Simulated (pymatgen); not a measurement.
# X-ray and neutron powder patterns of SrZnAsF

SrZnAsF (space group P4/nmm, No. 129); a = 4.154 Å and c = 9.175 Å (computed by DFT). The two patterns below are simulations from the same structure, for Cu Kα₁ radiation (1.5406 Å) and neutrons of 1.494 Å (without magnetic scattering). The axis d doesn’t depend on the wavelength, so lines of the same planes stand at the same place.

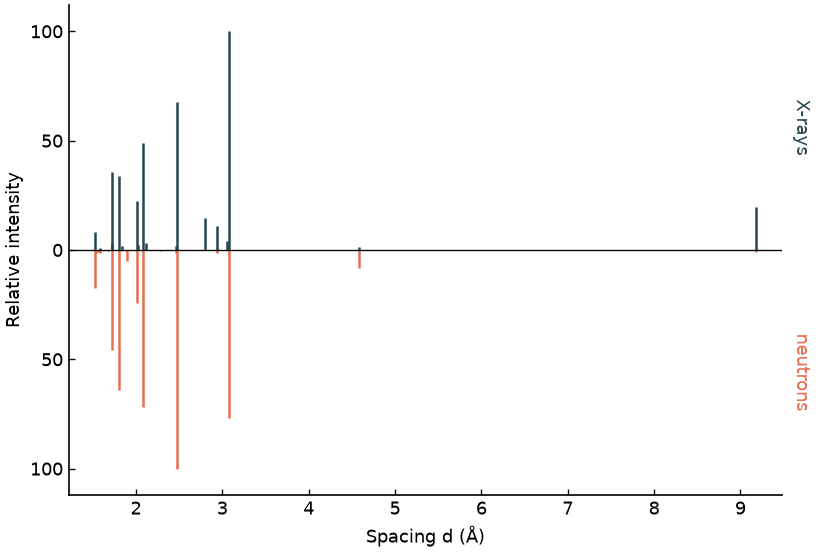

In the range that both cover, (102) (d = 3.079 Å) is the strongest line with X-rays and (112) (d = 2.474 Å) with neutrons. (112) goes from 68 % with X-rays to 100 % with neutrons. X-rays scatter from electrons, so Sr with 38 of them outweighs F with 9, and the atoms' scattering falls off towards small d. Neutrons scatter from nuclei, without such a fall-off, and with scattering lengths that have nothing to do with the number of electrons: 7.0 fm for Sr, 6.6 fm for As, 5.7 fm for Zn and 5.7 fm for F. The X-ray pattern was computed with the atoms at rest, the neutron pattern with B factors of 0.9 to 1.5 Å². Both patterns are scaled to their strongest line in the range shown, and some weak lines are left out. Whether SrZnAsF takes this structure at room conditions isn't tested here.

What the underlying runs cost (pymatgen, SrZnAsF), all on 1 thread of Arm Neoverse V2, shared host:

| run | wall time |
| --- | --- |
| X-ray powder pattern | 1.2 s |
| neutron powder pattern | 1.3 s |
